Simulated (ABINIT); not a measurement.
# AlAs (F-43m): G0W0 in ABINIT against the wavefunction cutoff in GW

How does the gap of AlAs (F-43m) converge in the wavefunction cutoff in GW?

Program: ABINIT 10.8.3. Level of theory: PBE and many-body steps on it, plane waves. Results are calculated unless marked as measured.

## (1) Set-up

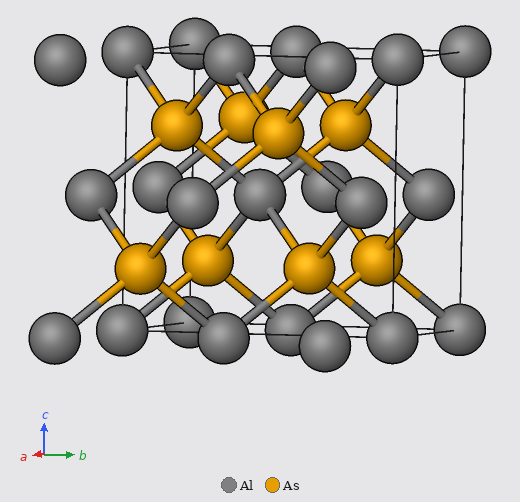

Start, viewed slightly off an axis; aluminium grey, arsenic orange. 2×1×1 cells are drawn. This picture shows the conventional cell, with its axes. Bonds to atoms that aren't drawn are left out. Some periodic images of atoms are drawn too.

The cell and positions come from the Crystallography Open Database and are kept as given unless a step says otherwise.

## (2) Screening, 4×4×4 mesh, 82 bands, screening to 163.3 eV

This step: ABINIT 10.8.3; RPA screening on PBE, plane waves, norm-conserving pseudopotentials.

The RPA dielectric matrix is built and inverted for each q.

File run.abi:

```
acell 3*1.0 Angstrom
rprim 
  -0.000000000000 2.830400000000 2.830400000000
  2.830400000000 0.000000000000 2.830400000000
  2.830400000000 2.830400000000 0.000000000000
ntypat 2
znucl 13 33
natom 2
typat 1 2
xred 
  0.000000000000 0.000000000000 0.000000000000
  0.250000000000 0.250000000000 0.250000000000
pp_dirpath "pseudos"
pseudos "Al.upf, As.upf"
ecut 38
ngkpt 4 4 4
nshiftk 1
shiftk 0 0 0
kptopt 1
chksymbreak 0
istwfk *1
occopt 1
irdwfk 1
optdriver 3
nband 82
ecuteps 6
inclvkb 2
awtr 1
symchi 1
ecutwfn 11.4
indata_prefix "in"
outdata_prefix "out"
tmpdata_prefix "tmp"
```

On the command line:

```console
OMP_NUM_THREADS=1 mpirun -n 8 abinit run.abi > log
```

What it wrote:

```text
.Version 10.8.3 of ABINIT. v10.8.2 released Aug 2026.

 Symmetries : space group F-4 3 m (#216); Bravais cF (face-center cubic)
[... echo of the input left out ...]
== DATASET  1 ==================================================================
-   mpi_nproc: 8, omp_nthreads: 1 (-1 if OMP is not activated)

--- !DatasetInfo
iteration_state: {dtset: 1, }
dimensions: {natom: 2, nkpt: 8, mband: 82, nsppol: 1, nspinor: 1, nspden: 1, mpw: 588, }
cutoff_energies: {ecut:  11.4, pawecutdg:  -1.0, }
electrons: {nelect:   1.80000000E+01, charge:   0.00000000E+00, occopt:   1.00000000E+00, tsmear:   1.00000000E-02, }

 SCREENING: Calculation of the susceptibility and dielectric matrices

 Based on a program developped by R.W. Godby, V. Olevano, G. Onida, and L. Reining.
 Incorporated in ABINIT by V. Olevano, G.-M. Rignanese, and M. Torrent.
.Using double precision arithmetic ; gwpc =  8

[... cell and pseudopotentials left out ...]
--------------------------------------------------------------------------------

 ==== K-mesh for the wavefunctions ====
 Number of points in the irreducible wedge :     8
[... list of points left out ...]
 Together with 24 symmetry operations and time-reversal symmetry
 yields    64 points in the full Brillouin Zone.

 ==== Q-mesh for the screening function ====
 Number of points in the irreducible wedge :     8
[... list of points left out ...]
 Together with 24 symmetry operations and time-reversal symmetry
 yields    64 points in the full Brillouin Zone.

 setmesh: FFT mesh size selected  =    20x   20x   20
          total number of points  =         8000

 vcoul_init : cutoff-mode = AUXILIARY_FUNCTION
 q-points for optical limit:   1
     1)      0.000010    0.000020    0.000030

- screening: taking advantage of time-reversal symmetry
- Maximum band index for partially occupied states nbvw = 9
- Remaining bands to be divided among processors   nbcw = 73
- Number of bands treated by each node ~9

 Number of electrons calculated from density =   16.2197; Expected =   18.0000
 average of density, n =  0.053000
 r_s =    1.6515
 omega_plasma =   22.2071 [eV]

 calculating chi0 at frequencies [eV] :
  1    0.000000E+00    0.000000E+00
  2    0.000000E+00    2.220708E+01

--------------------------------------------------------------------------------
  q-point number  1        q = ( 0.000000, 0.000000, 0.000000) [r.l.u.]
--------------------------------------------------------------------------------
[... chi0 elements left out ...]
 For q-point:  0.000010 0.000020 0.000030
  dielectric constant =  14.3139
  dielectric constant without local fields =  16.0845

  Average fulfillment of the sum rule on Im[epsilon] for q-point    1 :     63.31  [%]
[... wings left out ...]
  q-point number  2        q = ( 0.250000, 0.000000, 0.000000) [r.l.u.]
--------------------------------------------------------------------------------
[... chi0 elements left out ...]
  Average fulfillment of the sum rule on Im[epsilon] for q-point    2 :    148.53  [%]

 [... 6 further q-points ...]
```

It took 2.7 s on 8 MPI ranks of AMD EPYC 9R45, shared host; peak memory 0.1 GiB.

Numbers from this step:

```
ε∞ with local fields, on this mesh, along the program's q direction : 14.31
the same without local fields                                       : 16.08
plasma frequency                                                    : 22.21 eV
plane waves in the screening matrix                                 : 181
```

Local fields lower ε∞ by 11 %. On a Γ-centred mesh this coarse the value itself is usually too large, while a short band sum pulls it down.

## (3) 11.4 Ha

This step: G0W0 on PBE, plane waves, norm-conserving pseudopotentials.

Edit run.abi of step 2 so:

```diff
@@ -23,8 +23,17 @@
 irdwfk 1
-optdriver 3
+optdriver 4
 nband 82
+gwcalctyp 0
+ecutsigx 11.4
+symsigma 1
+nkptgw 2
+kptgw 
+  0.0000000000 0.0000000000 0.0000000000
+  0.5000000000 0.5000000000 0.0000000000
+bdgw 
+  7 13
+  8 11
 ecuteps 6
-inclvkb 2
-awtr 1
-symchi 1
+irdscr 1
+ppmodel 1
 ecutwfn 11.4
```

What it wrote:

```text
.Version 10.8.3 of ABINIT. v10.8.2 released Aug 2026.

 Symmetries : space group F-4 3 m (#216); Bravais cF (face-center cubic)
[... echo of the input left out ...]
== DATASET  1 ==================================================================
-   mpi_nproc: 8, omp_nthreads: 1 (-1 if OMP is not activated)

--- !DatasetInfo
iteration_state: {dtset: 1, }
dimensions: {natom: 2, nkpt: 8, mband: 82, nsppol: 1, nspinor: 1, nspden: 1, mpw: 588, }
cutoff_energies: {ecut:  11.4, pawecutdg:  -1.0, }
electrons: {nelect:   1.80000000E+01, charge:   0.00000000E+00, occopt:   1.00000000E+00, tsmear:   1.00000000E-02, }

 SIGMA: Calculation of the GW corrections

 Based on a program developped by R.W. Godby, V. Olevano, G. Onida, and L. Reining.
 Incorporated in ABINIT by V. Olevano, G.-M. Rignanese, and M. Torrent.
.Using double precision arithmetic ; gwpc =  8

[... cell and pseudopotentials left out ...]
--------------------------------------------------------------------------------

 ==== K-mesh for the wavefunctions ====
 Number of points in the irreducible wedge :     8
[... list of points left out ...]
 Together with 24 symmetry operations and time-reversal symmetry
 yields    64 points in the full Brillouin Zone.

 ==== Q-mesh for screening function ====
 Number of points in the irreducible wedge :     8
[... list of points left out ...]
 Together with 24 symmetry operations and time-reversal symmetry
 yields    64 points in the full Brillouin Zone.

 vcoul_init : cutoff-mode = AUXILIARY_FUNCTION
 q-points for optical limit:   1
     1)      0.000010    0.000020    0.000030
 setmesh: FFT mesh size selected  =    24x   24x   24
          total number of points  =        13824

 Number of electrons calculated from density =   16.2197; Expected =   18.0000
 average of density, n =  0.053000
 r_s =    1.6515
 omega_plasma =   22.2071 [eV]

 === KS Band Gaps ===
  >>>> For spin  1
   Minimum direct gap =   2.0450 [eV], located at k-point      :   0.0000  0.0000  0.0000
   Fundamental gap    =   1.4364 [eV], Top of valence bands at :   0.0000  0.0000  0.0000
                                       Bottom of conduction at :   0.5000  0.5000  0.0000
 SIGMA fundamental parameters:
 PLASMON POLE MODEL  1
 number of plane-waves for SigmaX                  537
 number of plane-waves for SigmaC and W            181
 number of plane-waves for wavefunctions           537
 number of bands                                    82
 number of independent spin polarizations            1
 number of spinorial components                      1
 number of k-points in IBZ                           8
 number of q-points in IBZ                           8
 number of symmetry operations                      24
 number of k-points in BZ                           64
 number of q-points in BZ                           64
 number of frequencies for dSigma/dE                 9
 frequency step for dSigma/dE [eV]                0.25
 number of omega for Sigma on real axis              0
 max omega for Sigma on real axis  [eV]           0.00
 zcut for avoiding poles [eV]                     0.10

 EPSILON^-1 parameters (SCR file):
 dimension of the eps^-1 matrix on file            181
 dimension of the eps^-1 matrix used               181
 number of plane-waves for wavefunctions           537
 number of bands                                    82
 number of q-points in IBZ                           8
 number of frequencies                               2
 number of real frequencies                          1
 number of imag frequencies                          1

 matrix elements of self-energy operator (all in [eV])

 Perturbative Calculation

--- !SelfEnergy_ee
iteration_state: {dtset: 1, }
kpoint     : [   0.000,    0.000,    0.000, ]
spin       : 1
KS_gap     :    2.045
QP_gap     :    3.134
Delta_QP_KS:    1.089
data: !SigmaeeData |
     Band     E0 <VxcDFT>   SigX SigC(E0)      Z dSigC/dE  Sig(E)    E-E0       E
        7   3.572 -12.758 -15.273   1.594   0.786  -0.272 -13.482  -0.724   2.848
        8   3.572 -12.758 -15.273   1.594   0.786  -0.272 -13.482  -0.724   2.848
        9   3.572 -12.758 -15.273   1.594   0.786  -0.272 -13.482  -0.724   2.848
       10   5.617 -11.958  -7.676  -3.822   0.794  -0.260 -11.593   0.364   5.982
       11   7.866  -9.229  -4.668  -4.249   0.790  -0.266  -8.982   0.246   8.112
       12   7.866  -9.229  -4.668  -4.249   0.790  -0.266  -8.982   0.246   8.112
       13   7.866  -9.229  -4.668  -4.249   0.790  -0.266  -8.982   0.246   8.112

--- !SelfEnergy_ee
iteration_state: {dtset: 1, }
kpoint     : [   0.500,    0.500,    0.000, ]
spin       : 1
KS_gap     :    3.609
QP_gap     :    4.550
Delta_QP_KS:    0.941
data: !SigmaeeData |
     Band     E0 <VxcDFT>   SigX SigC(E0)      Z dSigC/dE  Sig(E)    E-E0       E
        8   1.400 -11.460 -14.620   2.113   0.775  -0.291 -12.271  -0.811   0.588
        9   1.400 -11.460 -14.620   2.113   0.775  -0.291 -12.271  -0.811   0.588
       10   5.009  -8.346  -4.487  -3.697   0.804  -0.244  -8.216   0.130   5.139
       11   5.873  -8.885  -4.914  -3.708   0.802  -0.247  -8.674   0.211   6.084

== END DATASET(S) ==============================================================
================================================================================

 -outvars: echo values of variables after computation  --------
           etotal      0.0000000000E+00
            nband          82
             nkpt           8
          spgroup         216
 [... the other variables as echoed above ...]

 Calculation completed.
```

It took 2.7 s on 8 MPI ranks; peak memory 0.1 GiB; 20 s of CPU time.

This step gave:

```
G0W0 gap on the points computed              : 2.291 eV
starting gap on the mesh                     : 1.436 eV
k of the valence top                         : 0, 0, 0
k of the conduction bottom                   : 0.5, 0.5, 0
Z at the valence top                         : 0.786
Z at the conduction bottom                   : 0.804
least direct G0W0 gap on the computed points : 3.134 eV
```

## (4) Screening, 4×4×4 mesh, 82 bands, screening to 163.3 eV

This step: RPA screening on PBE, plane waves, norm-conserving pseudopotentials.

Edit run.abi of step 3 so:

```diff
@@ -23,18 +23,9 @@
 irdwfk 1
-optdriver 4
+optdriver 3
 nband 82
-gwcalctyp 0
-ecutsigx 11.4
-symsigma 1
-nkptgw 2
-kptgw 
-  0.0000000000 0.0000000000 0.0000000000
-  0.5000000000 0.5000000000 0.0000000000
-bdgw 
-  7 13
-  8 11
 ecuteps 6
-irdscr 1
-ppmodel 1
-ecutwfn 11.4
+inclvkb 2
+awtr 1
+symchi 1
+ecutwfn 19
 indata_prefix "in"
```

What it wrote:

```text
.Version 10.8.3 of ABINIT. v10.8.2 released Aug 2026.

 Symmetries : space group F-4 3 m (#216); Bravais cF (face-center cubic)
[... echo of the input left out ...]
== DATASET  1 ==================================================================
-   mpi_nproc: 8, omp_nthreads: 1 (-1 if OMP is not activated)

--- !DatasetInfo
iteration_state: {dtset: 1, }
dimensions: {natom: 2, nkpt: 8, mband: 82, nsppol: 1, nspinor: 1, nspden: 1, mpw: 1243, }
cutoff_energies: {ecut:  19.0, pawecutdg:  -1.0, }
electrons: {nelect:   1.80000000E+01, charge:   0.00000000E+00, occopt:   1.00000000E+00, tsmear:   1.00000000E-02, }

 SCREENING: Calculation of the susceptibility and dielectric matrices

 Based on a program developped by R.W. Godby, V. Olevano, G. Onida, and L. Reining.
 Incorporated in ABINIT by V. Olevano, G.-M. Rignanese, and M. Torrent.
.Using double precision arithmetic ; gwpc =  8

[... cell and pseudopotentials left out ...]
--------------------------------------------------------------------------------

 ==== K-mesh for the wavefunctions ====
 Number of points in the irreducible wedge :     8
[... list of points left out ...]
 Together with 24 symmetry operations and time-reversal symmetry
 yields    64 points in the full Brillouin Zone.

 ==== Q-mesh for the screening function ====
 Number of points in the irreducible wedge :     8
[... list of points left out ...]
 Together with 24 symmetry operations and time-reversal symmetry
 yields    64 points in the full Brillouin Zone.

 setmesh: FFT mesh size selected  =    24x   24x   24
          total number of points  =        13824

 vcoul_init : cutoff-mode = AUXILIARY_FUNCTION
 q-points for optical limit:   1
     1)      0.000010    0.000020    0.000030

- screening: taking advantage of time-reversal symmetry
- Maximum band index for partially occupied states nbvw = 9
- Remaining bands to be divided among processors   nbcw = 73
- Number of bands treated by each node ~9

 Number of electrons calculated from density =   17.7990; Expected =   18.0000
 average of density, n =  0.058160
 r_s =    1.6011
 omega_plasma =   23.2631 [eV]

 calculating chi0 at frequencies [eV] :
  1    0.000000E+00    0.000000E+00
  2    0.000000E+00    2.326313E+01

--------------------------------------------------------------------------------
  q-point number  1        q = ( 0.000000, 0.000000, 0.000000) [r.l.u.]
--------------------------------------------------------------------------------
[... chi0 elements left out ...]
 For q-point:  0.000010 0.000020 0.000030
  dielectric constant =  14.4262
  dielectric constant without local fields =  16.2183

  Average fulfillment of the sum rule on Im[epsilon] for q-point    1 :     55.99  [%]
[... wings left out ...]
  q-point number  2        q = ( 0.250000, 0.000000, 0.000000) [r.l.u.]
--------------------------------------------------------------------------------
[... chi0 elements left out ...]
  Average fulfillment of the sum rule on Im[epsilon] for q-point    2 :     67.56  [%]

 [... 6 further q-points ...]
```

Elapsed: 4 s, on 8 MPI ranks; peak memory 0.87 GiB; 31 s of CPU time.

Numbers from this step:

```
ε∞ with local fields, on this mesh, along the program's q direction : 14.43
the same without local fields                                       : 16.22
plasma frequency                                                    : 23.26 eV
plane waves in the screening matrix                                 : 181
```

## (5) 19 Ha

The self-energy is evaluated for the states that the input lists, and the levels follow from it, in one-shot runs by the linearised quasiparticle equation.

This step: G0W0 on PBE, plane waves, norm-conserving pseudopotentials.

Edit run.abi of step 4 so:

```diff
@@ -23,8 +23,17 @@
 irdwfk 1
-optdriver 3
+optdriver 4
 nband 82
+gwcalctyp 0
+ecutsigx 19
+symsigma 1
+nkptgw 2
+kptgw 
+  0.0000000000 0.0000000000 0.0000000000
+  0.5000000000 0.5000000000 0.0000000000
+bdgw 
+  7 13
+  8 11
 ecuteps 6
-inclvkb 2
-awtr 1
-symchi 1
+irdscr 1
+ppmodel 1
 ecutwfn 19
```

What it wrote:

```text
.Version 10.8.3 of ABINIT. v10.8.2 released Aug 2026.

 Symmetries : space group F-4 3 m (#216); Bravais cF (face-center cubic)
[... echo of the input left out ...]
== DATASET  1 ==================================================================
-   mpi_nproc: 8, omp_nthreads: 1 (-1 if OMP is not activated)

--- !DatasetInfo
iteration_state: {dtset: 1, }
dimensions: {natom: 2, nkpt: 8, mband: 82, nsppol: 1, nspinor: 1, nspden: 1, mpw: 1243, }
cutoff_energies: {ecut:  19.0, pawecutdg:  -1.0, }
electrons: {nelect:   1.80000000E+01, charge:   0.00000000E+00, occopt:   1.00000000E+00, tsmear:   1.00000000E-02, }

 SIGMA: Calculation of the GW corrections

 Based on a program developped by R.W. Godby, V. Olevano, G. Onida, and L. Reining.
 Incorporated in ABINIT by V. Olevano, G.-M. Rignanese, and M. Torrent.
.Using double precision arithmetic ; gwpc =  8

[... cell and pseudopotentials left out ...]
--------------------------------------------------------------------------------

 ==== K-mesh for the wavefunctions ====
 Number of points in the irreducible wedge :     8
[... list of points left out ...]
 Together with 24 symmetry operations and time-reversal symmetry
 yields    64 points in the full Brillouin Zone.

 ==== Q-mesh for screening function ====
 Number of points in the irreducible wedge :     8
[... list of points left out ...]
 Together with 24 symmetry operations and time-reversal symmetry
 yields    64 points in the full Brillouin Zone.

 vcoul_init : cutoff-mode = AUXILIARY_FUNCTION
 q-points for optical limit:   1
     1)      0.000010    0.000020    0.000030
 setmesh: FFT mesh size selected  =    30x   30x   30
          total number of points  =        27000

 Number of electrons calculated from density =   17.7990; Expected =   18.0000
[...]
number of omega for Sigma on real axis              0
 max omega for Sigma on real axis  [eV]           0.00
 zcut for avoiding poles [eV]                     0.10

 EPSILON^-1 parameters (SCR file):
 dimension of the eps^-1 matrix on file            181
 dimension of the eps^-1 matrix used               181
 number of plane-waves for wavefunctions          1243
 number of bands                                    82
 number of q-points in IBZ                           8
 number of frequencies                               2
 number of real frequencies                          1
 number of imag frequencies                          1

 matrix elements of self-energy operator (all in [eV])

 Perturbative Calculation

--- !SelfEnergy_ee
iteration_state: {dtset: 1, }
kpoint     : [   0.000,    0.000,    0.000, ]
spin       : 1
KS_gap     :    2.045
QP_gap     :    3.082
Delta_QP_KS:    1.037
data: !SigmaeeData |
     Band     E0 <VxcDFT>   SigX SigC(E0)      Z dSigC/dE  Sig(E)    E-E0       E
        7   3.572 -12.505 -15.271   1.567   0.783  -0.276 -13.444  -0.939   2.633
        8   3.572 -12.505 -15.271   1.567   0.783  -0.276 -13.444  -0.939   2.633
        9   3.572 -12.505 -15.271   1.567   0.783  -0.276 -13.444  -0.939   2.633
[...]
--- !SelfEnergy_ee
iteration_state: {dtset: 1, }
kpoint     : [   0.500,    0.500,    0.000, ]
spin       : 1
KS_gap     :    3.609
QP_gap     :    4.630
Delta_QP_KS:    1.021
data: !SigmaeeData |
     Band     E0 <VxcDFT>   SigX SigC(E0)      Z dSigC/dE  Sig(E)    E-E0       E
[...]
10   5.009  -8.295  -4.548  -3.701   0.802  -0.247  -8.258   0.038   5.046
       11   5.873  -8.927  -5.014  -3.717   0.799  -0.252  -8.771   0.157   6.030

== END DATASET(S) ==============================================================
================================================================================

 -outvars: echo values of variables after computation  --------
           etotal      0.0000000000E+00
            nband          82
             nkpt           8
          spgroup         216
 [... the other variables as echoed above ...]

 Calculation completed.
```

Run time: 2.8 s. Hardware: 8 MPI ranks; peak memory 0.12 GiB; 21 s of CPU time.

This step gave:

- G0W0 gap on the points computed: 2.413 eV
- starting gap on the mesh: 1.436 eV
- k of the valence top: 0, 0, 0
- k of the conduction bottom: 0.5, 0.5, 0
- Z at the valence top: 0.783
- Z at the conduction bottom: 0.802
- least direct G0W0 gap on the computed points: 3.082 eV

The gap on the mesh goes from 1.44 eV to 2.41 eV, a correction of +0.98 eV.

(Part 1 of 2 ends here.)

[Paths, hosts, dates, memory and timing lines, banners, echoed tables and standing remarks are left out of the program output.]

[Logs are printed without paths, hosts, clocks, repeated set-up lines and the standing remarks that a program may print on its own settings, such as how far it seeks lower states.]

[Runs of the session that timed out or met a known fault of the program may be left out.]

[Hosts, paths, dates, database ids (printed as entryN), source tags and the programs' standing remarks are cut or masked in the printed files.]

[G0W0 gaps are taken among the corrected bands and points alone; a level outside them can change the order at an edge.]

[Where the unnamed code stands beside ABINIT at settings called matched, ABINIT's density can come from a denser mesh and the files from another edition; pairs whose starting gaps differed by over 0.03 eV were left out, so agreement reads better than it is.]
